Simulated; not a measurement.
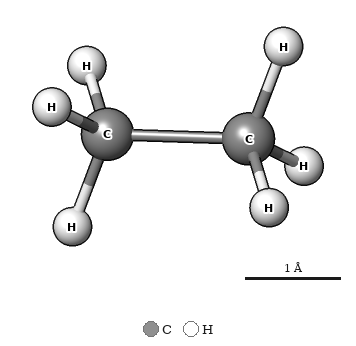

Fig. 1: The structure as given in the input (ball-and-stick view, seen at a tilt). Bond lengths as drawn: C–C 1.52 Å and C–H 1.09 Å.

## Single-point calculation, with input and output: C2H6

System: C2H6.
Method: RKS PBE0-D4/def2-TZVPP.

The geometry comes from this level: PBE0-D4/def2-TZVP.

The input:
```yaml
crystal:
  periodic: [false, false, false]
  atoms:
    - {symbol: C, position_ang: [-0.524650, 0.138462, -0.768101]}
    - {symbol: C, position_ang: [0.199577, 0.096190, 0.566077]}
    - {symbol: H, position_ang: [0.008246, -0.436146, -1.529536]}
    - {symbol: H, position_ang: [-1.531911, -0.277496, -0.688473]}
    - {symbol: H, position_ang: [-0.620860, 1.162323, -1.137409]}
    - {symbol: H, position_ang: [-0.333317, 0.670801, 1.327510]}
    - {symbol: H, position_ang: [1.206839, 0.512144, 0.486448]}
    - {symbol: H, position_ang: [0.295783, -0.927671, 0.935387]}
basis:
  gaussian: {orbitals: def2-TZVPP}
hamiltonian: {xc: pbe0, dispersion: d4}
output: {orbitals: {seedname: orbitals}}
```

Machine: 2 threads of Arm Neoverse V1, 23 GiB of memory available, shared host.

Launched with:
```bash
dft run in.yaml --threads 2 --pin off --events-out ev --progress --plain --max-ram 4352MiB
```

What the program printed:
```
Functional definition: PBE0
  name "PBE0"
  cite "Adamo & Barone, J. Chem. Phys. 110, 6158 (1999) doi:10.1063/1.478522"
  cite "Perdew, Burke & Ernzerhof, Phys. Rev. Lett. 77, 3865 (1996) doi:10.1103/PhysRevLett.77.3865"
  parent pbe
  parameter a = 0.25
  parameter kappa = 0.804
  parameter beta = 0.06672455060314922
  exchange = (1 - a)*pbe_x(kappa = kappa, mu = beta*pi^2/3) + a*exact_x
  correlation = pbe_c(beta = beta)
714 factors; their error is unknown
mean field evaluation 1: about -2163.4659 eV, gradient 5.4e1 eV
mean field evaluation 2: about -2160.9632 eV, gradient 6.0e1 eV
mean field evaluation 4: about -2170.1787 eV, gradient 5.7e-1 eV
mean field evaluation 8: about -2170.1644 eV, gradient 1.1e-3 eV
mean field -2170.16441949 eV, -79.7520714259 hartree, gradient 3.0e-5 eV, S^2 0.000000; 0 other end points of the search recorded, 0 dependent functions left out
reference -2170.16444625 eV, -79.7520724092 hartree; 9, 9 occupied and 137, 137 virtual orbitals, 714 factors
Total energy: -2170.22408887 eV, -79.7542642353 hartree
```

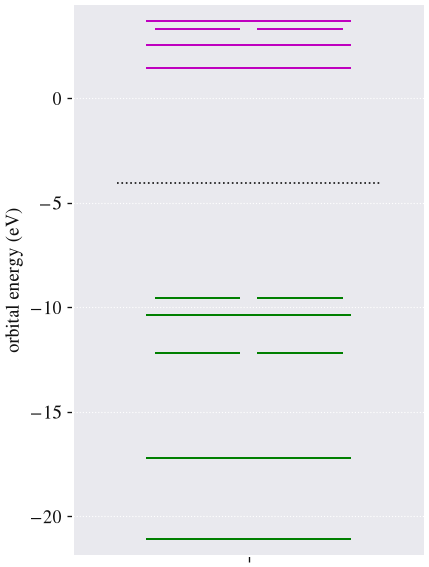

Fig. 2: Orbital energies near the frontier; the dotted line parts filled from empty levels, and levels within 0.02 eV of each other stand side by side. Highest filled −9.56 eV, lowest empty 1.44 eV, 11.00 eV apart.

Key numbers:

| quantity | value |
| --- | --- |
| outcome | converged |
| total energy | −2170.2241 eV |
| mean-field energy | −2170.1644 eV |
| dispersion energy | −0.0596 eV |
| SCF solution under orbital rotations | stable |
| HOMO | −9.56 eV |
| LUMO | 1.44 eV |
| wall time | 1.2 s (CPU time 2.1 s) |
| peak memory | 0.18 GiB |
